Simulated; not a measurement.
## Preparing ZnO (P6_3mc) as a host crystal

Aim: the runs on the perfect crystal ZnO (P6_3mc) that a defect calculation needs first.

Program: an electronic-structure code. Level of theory: plane-wave PAW DFT, r2SCAN; relaxation of the host's cell and atoms, in the first sound run; inputs show where later runs differ. Results are calculated unless marked as measured.

## Step 1: The structure

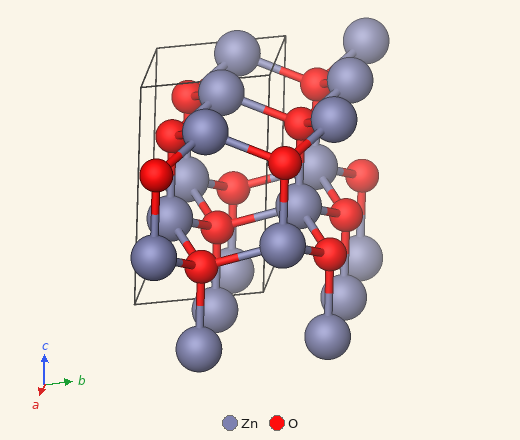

The starting structure, seen slightly off an axis (zinc blue, oxygen red). 3×2×1 cells are drawn. Some periodic images of atoms are drawn too.

## Step 2: Host cell relaxation

Cell and atoms are relaxed together, until forces and stress fall under their thresholds.

cell/input.yaml

```yaml
crystal:
  lattice:
    - [3.2299241, 0.0, 0.0]
    - [-1.614962, 2.7971963, 0.0]
    - [0.0, 0.0, 5.2145189]
  atoms:
    - { symbol: Zn, position: [0.66666667, 0.33333333, 0.4985413] }
    - { symbol: Zn, position: [0.33333333, 0.66666667, 0.9985413] }
    - { symbol: O, position: [0.33333333, 0.66666667, 0.3774587] }
    - { symbol: O, position: [0.66666667, 0.33333333, 0.8774587] }
basis:
  ecutwfc: 500
  xc_grid: 2
hamiltonian:
  xc: r2scan
kpoints:
  mp_grid: { grid: [10, 10, 6] }
scf:
  occupations: { method: fixed }
  max_iter: 100
relax:
  f_tol: 0.005
  max_steps: 60
  cell: {}
output:
  forces: true
  stress: true
checkpoint:
  write: "../cell.run"
  compress: false
  write_wavefunctions: false
  write_every: 100000
```

Launch:

```
> dft run input.yaml --threads 4 --pin off --max-ram 14131MiB --backend cpu --events-out ev --progress --plain --runs-dir out
```

Numbers of over 12 decimals in the logs are rounded to 6 here.

The program printed:

```text
[... repeated set-up lines and file paths are left out, and long positions are rounded to six places ...]
Engine: dft, aarch64-unknown-linux-gnu
Pseudopotentials: kind: paw
Pseudopotential: Zn, paw, valence charge 12, recommended cutoff 500 eV (meta_gga), Zn.paw
Pseudopotential: O, paw, valence charge 6, recommended cutoff 500 eV (meta_gga), O.paw
Functional definition: r2SCAN
  parameter k0 = 0.174
  parameter k1 = 0.065
  parameter a1 = 4.9479
  exchange = r2scan_x(k0 = k0, k1 = k1, a1 = a1)
  correlation = r2scan_c
Crystal: 4 atoms, lattice volume = 47.112 Å³
Basis set: ecut = 500 eV, 1165 PW (Γ), exchange–correlation on 48×48×80 points (8 copies of the dense FFT grid, shifted against one another)
Bands: 22, of which v1, the nominal top of the filled ones, is band 18 counted from 1 (17 counted from 0)
Symmetry: 12 space group operations
Space group: P63mc (ITA 186), of the structure as read, at distance tolerance 3.6e-5 Å
k-points: 56 of 600 (time reversal used)
Non-local potential: Zn, projectors of the file, l = 0: 2, l = 1: 2, l = 2: 3, l = 3: 1
Non-local potential: O, projectors of the file, l = 0: 2, l = 1: 2, l = 2: 1
PAW form: soft (Blöchl's): semilocal exchange-correlation on the pseudo side does not see the compensation charge
PAW frozen core: Zn, regenerated for the run's functional (the file was generated under x = pbe(κ = 0.804, μ = 0.219515), c = pbe(β = 0.066725))
PAW frozen core: O, regenerated for the run's functional (the file was generated under x = pbe(κ = 0.804, μ = 0.219515), c = pbe(β = 0.066725))
PAW one-centre angular grid: Zn, 590 points (default); XC on 261 of its mesh's 2673 points in the sphere
PAW one-centre angular grid: O, 302 points (default); XC on 160 Gauss nodes
Initial density: superposition of atomic densities (neutral atoms: chi_scale 0, normalization atom), corrected by the library's trained network
Initial wavefunctions: pseudopotential atomic-orbital guess
Functional: x = r2scan, c = r2scan; τ floored in thin density (d = 2e-4 eV/Å³)
SCF iter   1: F=—  HF=-7789.830383 eV  |F-HF|=—  |Δ(HF+E_count)|=         —  Δρ=2.03e-2  dr2=9.45e-2  dr2_τ=1.01e-1  ethr=1.77e-3  ⟨swp⟩=5.0  Hψ=4833  notcnv=0  defer=104
preconditioner: auto → Resta (q_TF=auto, 2.609 Å⁻¹)  ε∞=6.6  [insulator: Δε(μ)=1.382 eV  Ē_g=13.738 eV  n_scr=22 (ndim 8)  ℏωp=32.5 eV  f_vac=0.033  ε∞_Penn≈6.6]
SCF iter   2: F=—  HF=-7789.855407 eV  |F-HF|=—  |Δ(HF+E_count)|=   2.50e-2  Δρ=4.96e-3  dr2=9.43e-3  dr2_τ=6.75e-4  ethr=2.62e-4  ⟨swp⟩=2.2  Hψ=2712  notcnv=0  defer=104
SCF iter   3: F=—  HF=-7789.852804 eV  |F-HF|=—  |Δ(HF+E_count)|=   2.60e-3  Δρ=4.78e-3  dr2=5.40e-3  dr2_τ=2.13e-4  ethr=2.62e-5  ⟨swp⟩=2.0  Hψ=2240  notcnv=0  defer=112
SCF iter   4: F=—  HF=-7789.851613 eV  |F-HF|=—  |Δ(HF+E_count)|=   1.19e-3  Δρ=5.57e-4  dr2=1.15e-4  dr2_τ=2.65e-5  ethr=1.50e-5  ⟨swp⟩=3.0  Hψ=2217  notcnv=0  defer=112
SCF iter   5: F=—  HF=-7789.851691 eV  |F-HF|=—  |Δ(HF+E_count)|=   7.78e-5  Δρ=2.94e-4  dr2=2.39e-5  dr2_τ=2.00e-6  ethr=3.19e-7  ⟨swp⟩=2.3  Hψ=2112  notcnv=0  defer=48
SCF iter   6: F=—  HF=-7789.851712 eV  |F-HF|=—  |Δ(HF+E_count)|=   2.14e-5  Δρ=4.42e-5  dr2=9.92e-7  dr2_τ=1.48e-8  ethr=6.64e-8  ⟨swp⟩=2.0  Hψ=2003  notcnv=0
SCF iter   7: F=—  HF=-7789.851713 eV  |F-HF|=—  |Δ(HF+E_count)|=   7.14e-7  Δρ=1.59e-5  dr2=1.01e-7  dr2_τ=6.45e-9  ethr=2.76e-9  ⟨swp⟩=2.0  Hψ=2131  notcnv=0
SCF iter   8: F=-7789.851713 eV  HF=-7789.851713 eV  |F-HF|=3.16e-8  |Δ(HF+E_count)|=   2.40e-8  Δρ=9.75e-6  dr2=4.23e-8  dr2_τ=3.38e-9  ethr=2.78e-10  ⟨swp⟩=4.1  Hψ=4483  notcnv=0
SCF 1 converged in 8 iterations: F = -7789.851713 eV  dr2 = 4.23e-8
  greatest PAW one-centre occupation: 0.987 electrons in one spin orbital (limit 2), on the Zn atom at site 1 (counted from 0), in its partial waves of l = 2
relax step   1: F+E_penalty+E_count = -7789.85171307 eV  Δ(F+E_penalty+E_count) = +0.000e0 eV  max|allowed force component| = 4.730e-3 eV/Å  Δτ_max = 0.0000 Å  P = +0.400 GPa  Ω = 47.112 Å³  (8 SCF iters, dr2 threshold 1.00e-7 eV, accepted)
[... the SCF cycles and remarks between the steps are left out from here to the last step ...]
relax step   2: F+E_penalty+E_count = -7789.85182223 eV  Δ(F+E_penalty+E_count) = -1.092e-4 eV  max|allowed force component| = 5.895e-3 eV/Å  Δτ_max = 0.0005 Å  P = +0.193 GPa  Ω = 47.176 Å³  energy of the carried Pulay correction = -4.143e-5 eV  (4 SCF iters, dr2 threshold 4.00e-7 eV, accepted)
relax step   3: F+E_penalty+E_count = -7789.85183975 eV  Δ(F+E_penalty+E_count) = -1.751e-5 eV  max|allowed force component| = 4.964e-3 eV/Å  Δτ_max = 0.0008 Å  P = -0.008 GPa  Ω = 47.239 Å³  energy of the carried Pulay correction = -8.211e-5 eV  (5 SCF iters, dr2 threshold 1.18e-7 eV, accepted)
relax step   4: F+E_penalty+E_count = -7789.85191836 eV  Δ(F+E_penalty+E_count) = -7.862e-5 eV  max|allowed force component| = 5.037e-3 eV/Å  Δτ_max = 0.0000 Å  P = -0.008 GPa  Ω = 47.239 Å³  stress off target by 1.85e-2 GPa  SCF on the basis re-selected at this cell (its energy is not comparable with the rows above)  (6 SCF iters)
relax step   5: F+E_penalty+E_count = -7789.85192211 eV  Δ(F+E_penalty+E_count) = -3.751e-6 eV  max|allowed force component| = 5.330e-4 eV/Å  Δτ_max = 0.0004 Å  P = -0.008 GPa  Ω = 47.239 Å³  (5 SCF iters, dr2 threshold 1.59e-9 eV, accepted)
iter 1 solved again at ethr=1.66e-7 eV; its pass at ethr=3.10e-3 eV (dr2=5.96e-5 eV) is discarded
SCF iter   1: F=—  HF=-7789.851923 eV  |F-HF|=—  |Δ(HF+E_count)|=         —  Δρ=1.21e-6  dr2=5.82e-10  dr2_τ=5.80e-11  ethr=1.66e-7  ⟨swp⟩=3.0  Hψ=8255  notcnv=0  defer=108
eigensolver tolerance schedule: the retry pair's looser diagonalisation over-reported the residual by 102313.10 of it (diagonalisation noise at an unbounded share of the residual, at the tolerance the schedule requests for it); [...]
SCF iter   2: F=—  HF=-7789.851922 eV  |F-HF|=—  |Δ(HF+E_count)|=   5.35e-7  Δρ=6.04e-7  dr2=1.72e-10  dr2_τ=3.34e-11  ethr=1.62e-12  ⟨swp⟩=3.2  Hψ=2960  notcnv=0  defer=61
SCF iter   3: F=—  HF=-7789.851922 eV  |F-HF|=—  |Δ(HF+E_count)|=  3.64e-12  Δρ=3.04e-7  dr2=5.59e-11  dr2_τ=1.26e-12  ethr=1.00e-12  ⟨swp⟩=1.0  Hψ=1232  notcnv=0  defer=61
SCF iter   4: F=-7789.851922 eV  HF=-7789.851922 eV  |F-HF|=5.46e-12  |Δ(HF+E_count)|=  2.36e-11  Δρ=1.48e-7  dr2=8.17e-12  dr2_τ=3.21e-13  ethr=1.00e-12  ⟨swp⟩=4.1  Hψ=4456  notcnv=0
SCF 6 converged in 4 iterations: F = -7789.851922 eV  dr2 = 8.17e-12
relax step   6: F+E_penalty+E_count = -7789.85192211 eV  Δ(F+E_penalty+E_count) = -1.119e-10 eV  max|allowed force component| = 5.277e-4 eV/Å  Δτ_max = 0.0000 Å  P = -0.008 GPa  Ω = 47.239 Å³  stress off target by 3.93e-2 GPa  SCF on the basis re-selected at this cell (its energy is not comparable with the rows above)  (4 SCF iters)
basis re-selected at this cell: Δ(F+E_penalty+E_count) = -1.119e-10 eV, ΔP = +0.000 GPa vs the last step (what re-selecting the basis moved, of the pressure what is left beyond the Pulay correction that the steps carried, after the strain that the cell walked [...]
SCF converged after 4 iterations
Free energy (F): -7789.851922 eV
Harris-Foulkes:  -7789.851922 eV  (|F-HF|=5.46e-12)
Internal energy: -7789.851922 eV  (E = F + TS)
E sigma→0 (E₀):  -7789.851922 eV
Fermi energy:    6.968648 eV
--- Per-component energies (eV) ---
  E_band       = 49.635444
  E_kinetic    = 612.814181
  E_local      = -4005.949121  (includes V_loc(G=0)·N_el)
  E_nonlocal   = 1342.593349
  E_hartree    = 1653.183889
  E_xc         = -392.761487
  E_vxc        = -315.770716  (∫ρ·V_xc dr)
  E_paw        = -4029.064109  (= ΣΔE_a)
  E_vpaw       = -909.570941  (= ΣTr[D̂ρ^β])
  E_aug_tail   = 0.001863  (compensation charges beyond the density's cutoff)
  E_vtau       = 19.149215  (kinetic-family band-sum trace: ∫τ·v_τ [+ j·A + Jᵃ·Aᵃ] dr)
  E_ewald      = -2970.241368
  E_core_change = -0.429119  (= ΣΔE_core)
  E_smearing   = -0.000000  (= −TS)
  E_closure    = -0.000000  (closes the sum)
  Σ components = -7789.851922   (vs F -7789.851922, Δ=0.00e0)
--- Forces (eV/Å), atoms counted from 1 ---
  atom   1  Zn    -0.00000000    -0.00000000    -0.00230076
  atom   2  Zn    -0.00000000     0.00000000    -0.00230076
  atom   3  O     -0.00000000    -0.00000000    -0.00335619
  atom   4  O      0.00000000     0.00000000    -0.00335619
  max |Σ_I F_I| component: 1.13e-2 eV/Å
--- Stress (GPa, compression-positive) ---
        0.007089      -0.000000      -0.000000
       -0.000000       0.007089       0.000000
       -0.000000       0.000000      -0.039284
  P = ⅓ Tr σ = -0.0084 GPa (-0.084 kbar)
--- Relaxed structure (4 steps of the walk, 4 accepted, 2 SCFs on fresh bases) ---
  F+E_penalty+E_count = -7789.85192211 eV   max|allowed force component| = 5.277e-4 eV/Å   (the final SCF, on the basis selected at the relaxed cell)
  cell:  # Å, volume = 47.2392 Å³
    - [3.234883, -2.891183085729447e-8, 0]
    - [-1.617441, 2.801491, 0]
    - [1.127306413933322e-19, 0, 5.212606]
  atoms:
    - { symbol: Zn, position: [0.666667, 0.333333, 0.498218] }
    - { symbol: Zn, position: [0.333333, 0.666667, 0.998218] }
    - { symbol: O, position: [0.333333, 0.666667, 0.377782] }
    - { symbol: O, position: [0.666667, 0.333333, 0.877782] }
```

The job ended after 13 s (4 threads of Arm Neoverse V2, shared host; peak memory 0.43 GiB; 51 s of CPU time).

Relaxation path:

```
step  energy less that of the first step (eV)  largest force component (eV/Å)  pressure (GPa)  volume (Å³)
   1                                   0.0000                          0.0047            0.40        47.11
   2                                  -0.0001                          0.0059            0.19        47.18
   3                                  -0.0001                          0.0050           -0.01        47.24
   4                                  -0.0002                          0.0050           -0.01        47.24
   5                                  -0.0002                          0.0005           -0.01        47.24
  6*                                  -0.0002                          0.0005           -0.01        47.24
```

Relaxation steps marked * repeat the geometry before them on a plane-wave basis chosen anew for their cell, so energy and pressure can jump there. The log counts 2 steps on a newly chosen plane-wave basis, not all of them marked here; energy and pressure can jump at such steps.

Forces are held to the 12 operations that the run works with; a distortion that breaks them can't arise in this run.

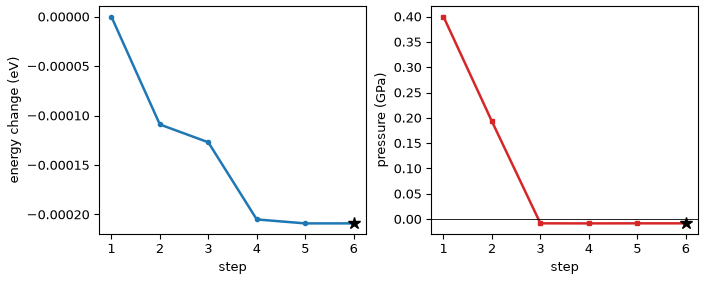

Energy and pressure along the relaxation. Stars mark steps on a basis chosen anew.

```
conventional cell, symmetrised  before  after  change
                         a (Å)   3.230  3.235  +0.2 %
                         b (Å)   3.230  3.235  +0.2 %
                         c (Å)   5.215  5.213  -0.0 %
              volume (Å³/atom)   11.78  11.81  +0.3 %
```

The relaxed structure:

```xyz
4
Lattice="3.2349 0.0000 0.0000 -1.6174 2.8015 0.0000 0.0000 0.0000 5.2126" Properties=species:S:1:pos:R:3 pbc="T T T"
Zn    1.6174    0.9338    2.5970
Zn    0.0000    1.8677    5.2033
O     0.0000    1.8677    1.9692
O     1.6174    0.9338    4.5755
```

Numbers from this step:

```
pressure : -0.008369 GPa
```

## Step 3: Primitive cell on a dense mesh

A dense mesh gives the host's converged energy, against which the supercell's sampling is tested.

This step: plane-wave PAW DFT, r2SCAN; single point of the host's primitive cell on a dense mesh.

dense/input.yaml

```yaml
crystal:
  lattice:
    - [3.2348826682, -2.89e-08, 0.0]
    - [-1.6174413091, 2.8014905834, 0.0]
    - [0.0, 0.0, 5.2126058915]
  atoms:
    - { symbol: Zn, position: [0.6666666667, 0.3333333333, 0.4982182149] }
    - { symbol: Zn, position: [0.3333333333, 0.6666666667, 0.9982182149] }
    - { symbol: O, position: [0.3333333333, 0.6666666667, 0.3777817851] }
    - { symbol: O, position: [0.6666666667, 0.3333333333, 0.8777817851] }
basis:
  ecutwfc: 500
  xc_grid: 2
hamiltonian:
  xc: r2scan
kpoints:
  mp_grid: { grid: [10, 10, 6] }
scf:
  occupations: { method: fermi_dirac, width: 0.01 }
  max_iter: 80
```

The program printed:

```text
[...]
Crystal: 4 atoms, lattice volume = 47.239 Å³
Basis set: ecut = 500 eV, 1165 PW (Γ), exchange–correlation on 48×48×80 points (8 copies of the dense FFT grid, shifted against one another)
Bands: 22, of which v1, the nominal top of the filled ones, is band 18 counted from 1 (17 counted from 0)
Symmetry: 12 space group operations
[...]
k-points: 56 of 600 (time reversal used)
[...]
SCF iter   1: F=—  HF=-7789.830996 eV  |F-HF|=—  |Δ(HF+E_count)|=         —  Δρ=2.03e-2  dr2=9.45e-2  dr2_τ=1.00e-1  ethr=1.77e-3  ⟨swp⟩=6.0  Hψ=5579  notcnv=0
[...]
SCF iter   8: F=-7789.851922 eV  HF=-7789.851922 eV  |F-HF|=3.56e-8  |Δ(HF+E_count)|=   2.37e-8  Δρ=1.03e-5  dr2=4.78e-8  dr2_τ=3.76e-9  ethr=2.78e-10  ⟨swp⟩=2.5  Hψ=2689  notcnv=0
SCF 1 converged in 8 iterations: F = -7789.851922 eV  dr2 = 4.78e-8
[...]
SCF converged after 8 iterations
Free energy (F): -7789.851922 eV
[...]
Internal energy: -7789.851922 eV  (E = F + TS)
E sigma→0 (E₀):  -7789.851922 eV
Fermi energy:    7.590707 eV
[...]
```

The job ended after 2.6 s (4 threads; peak memory 0.39 GiB).

Reading the cycles: dr2 is the Hartree energy of the density residual (eV), the measure of convergence; HF is the Harris–Foulkes estimate of the energy, which meets the free energy F at convergence.

## Step 4: Self-consistent run

This step: plane-wave PAW DFT, r2SCAN; single point of the defect-free supercell, a test of its k-points.

System of this step: ZnO (P6_3mc). The cell holds 96 atoms: 48 Zn and 48 O. Cell: a = 11.206 Å, b = 11.206 Å, c = 10.425 Å, α = 90.0°, β = 90.0°, γ = 120.0°.

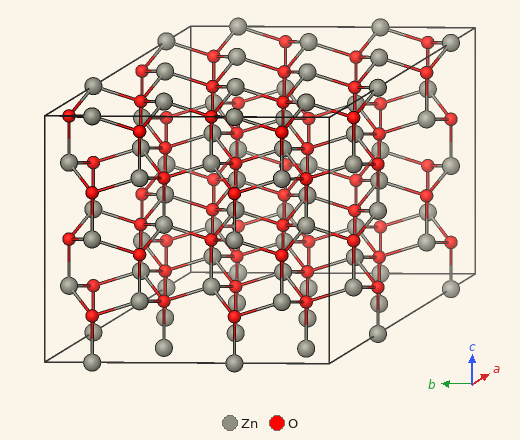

The cell of this step (zinc grey, oxygen red). Some periodic images of atoms are drawn too.

pristine.sampling/input.yaml

```yaml
crystal:
  lattice:
    - [9.7046480547, 5.6029810511, 0.0]
    - [-9.7046479546, 5.6029812246, 0.0]
    - [0.0, 0.0, 10.425211783]
  atoms:
    - { symbol: Zn, position: [0.0, 0.1666666666, 0.2491091074] }
    - { symbol: Zn, position: [0.1666666666, 0.0, 0.2491091074] }
    - { symbol: Zn, position: [0.3333333334, 0.3333333333, 0.2491091074] }
    - { symbol: Zn, position: [0.0, 0.3333333334, 0.4991091074] }
    - { symbol: Zn, position: [0.1666666666, 0.1666666667, 0.4991091074] }
    - { symbol: Zn, position: [0.3333333334, 0.0, 0.4991091074] }
    - { symbol: O, position: [0.0, 0.3333333334, 0.1888908926] }
    - { symbol: O, position: [0.1666666666, 0.1666666667, 0.1888908926] }
    - { symbol: O, position: [0.3333333334, 0.0, 0.1888908926] }
    - { symbol: O, position: [0.0, 0.1666666666, 0.4388908926] }
    - { symbol: O, position: [0.1666666666, 0.0, 0.4388908926] }
    - { symbol: O, position: [0.3333333334, 0.3333333333, 0.4388908926] }
    - { symbol: Zn, position: [0.0, 0.1666666666, 0.7491091074] }
    - { symbol: Zn, position: [0.1666666666, 0.0, 0.7491091074] }
    - { symbol: Zn, position: [0.3333333334, 0.3333333333, 0.7491091074] }
    - { symbol: Zn, position: [0.0, 0.3333333334, 0.9991091074] }
    - { symbol: Zn, position: [0.1666666666, 0.1666666667, 0.9991091074] }
    - { symbol: Zn, position: [0.3333333334, 0.0, 0.9991091074] }
    - { symbol: O, position: [0.0, 0.3333333334, 0.6888908926] }
    - { symbol: O, position: [0.1666666666, 0.1666666667, 0.6888908926] }
    - { symbol: O, position: [0.3333333334, 0.0, 0.6888908926] }
    - { symbol: O, position: [0.0, 0.1666666666, 0.9388908926] }
    - { symbol: O, position: [0.1666666666, 0.0, 0.9388908926] }
    - { symbol: O, position: [0.3333333334, 0.3333333333, 0.9388908926] }
    - { symbol: Zn, position: [0.0, 0.6666666666, 0.2491091074] }
    - { symbol: Zn, position: [0.1666666666, 0.5, 0.2491091074] }
    - { symbol: Zn, position: [0.3333333334, 0.8333333333, 0.2491091074] }
    - { symbol: Zn, position: [0.0, 0.8333333333, 0.4991091074] }
    - { symbol: Zn, position: [0.1666666666, 0.6666666667, 0.4991091074] }
    - { symbol: Zn, position: [0.3333333334, 0.5, 0.4991091074] }
[... 60 atom lines left out ...]
    - { symbol: O, position: [0.5, 0.8333333333, 0.6888908926] }
    - { symbol: O, position: [0.6666666666, 0.6666666667, 0.6888908926] }
    - { symbol: O, position: [0.8333333333, 0.5, 0.6888908926] }
    - { symbol: O, position: [0.5, 0.6666666666, 0.9388908926] }
    - { symbol: O, position: [0.6666666666, 0.5, 0.9388908926] }
    - { symbol: O, position: [0.8333333333, 0.8333333333, 0.9388908926] }
basis:
  ecutwfc: 500
  xc_grid: 2
hamiltonian:
  xc: r2scan
kpoints:
  mp_grid: { grid: [1, 1, 1] }
scf:
  occupations: { method: fermi_dirac, width: 0.01 }
  max_iter: 80
```

The program printed:

```text
[...]
Crystal: 96 atoms, lattice volume = 1133.741 Å³
Basis set: ecut = 500 eV, 28701 PW (Γ), exchange–correlation on 180×180×160 points (8 copies of the dense FFT grid, shifted against one another)
Bands: 528, of which v1, the nominal top of the filled ones, is band 432 counted from 1 (431 counted from 0)
Symmetry: 288 space group operations
[...]
k-points: 1
[...]
SCF iter   1: F=—  HF=-186955.403156 eV  |F-HF|=—  |Δ(HF+E_count)|=         —  Δρ=2.06e-2  dr2=2.39e0  dr2_τ=2.47e0  ethr=1.77e-3  ⟨swp⟩=5.0  Hψ=1970  notcnv=0  defer=26
[...]
SCF iter   3: F=—  HF=-186955.887802 eV  |F-HF|=—  |Δ(HF+E_count)|=   6.24e-2  Δρ=4.93e-3  dr2=1.39e-1  dr2_τ=5.53e-3  ethr=2.86e-5  ⟨swp⟩=2.0  Hψ=834  notcnv=0  defer=59
automatic band count: iteration 3 solves 500 bands in place of 528: the levels show a gap, and the empty bands left out lie too high to hold charge; the band table lists the bands solved (type scf.n_extra_bands for more)
SCF iter   4: F=—  HF=-186955.857454 eV  |F-HF|=—  |Δ(HF+E_count)|=   3.03e-2  Δρ=6.00e-4  dr2=3.33e-3  dr2_τ=7.56e-4  ethr=1.61e-5  ⟨swp⟩=2.0  Hψ=805  notcnv=0  defer=59
[...]
SCF iter   8: F=-186955.860720 eV  HF=-186955.860721 eV  |F-HF|=2.69e-7  |Δ(HF+E_count)|=   6.47e-7  Δρ=6.22e-6  dr2=3.94e-7  dr2_τ=3.60e-8  ethr=1.16e-10  ⟨swp⟩=3.0  Hψ=1287  notcnv=0
SCF 1 converged in 8 iterations: F = -186955.860720 eV  dr2 = 3.94e-7
[...]
SCF converged after 8 iterations
Free energy (F): -186955.860720 eV
[...]
Internal energy: -186955.860720 eV  (E = F + TS)
E sigma→0 (E₀):  -186955.860720 eV
Fermi energy:    7.599722 eV
[...]
```

Wall time 19 s (4 threads); peak memory 2.5 GiB.

This step gave:

```yaml
energy_over_dense_mesh: 0.006098 eV/atom
```

(Part 1 of 3 ends here.)

[Logs are printed without paths, hosts, clocks, repeated set-up lines and the standing remarks that a program may print on its own settings, such as how far it seeks lower states.]

[Hosts, paths, dates, database ids (printed as entryN), source tags and the programs' standing remarks are cut or masked in the printed files.]

[Runs of the host that timed out are not shown.]

[For some hosts the program warned that the k-mesh of the response run may be too coarse for force constants and the static dielectric constant; such warnings are not always shown.]

[The program warned that the k-mesh of a response run behind this text may be too coarse: force constants, and the static dielectric constant and all else formed from them, are not shown converged.]
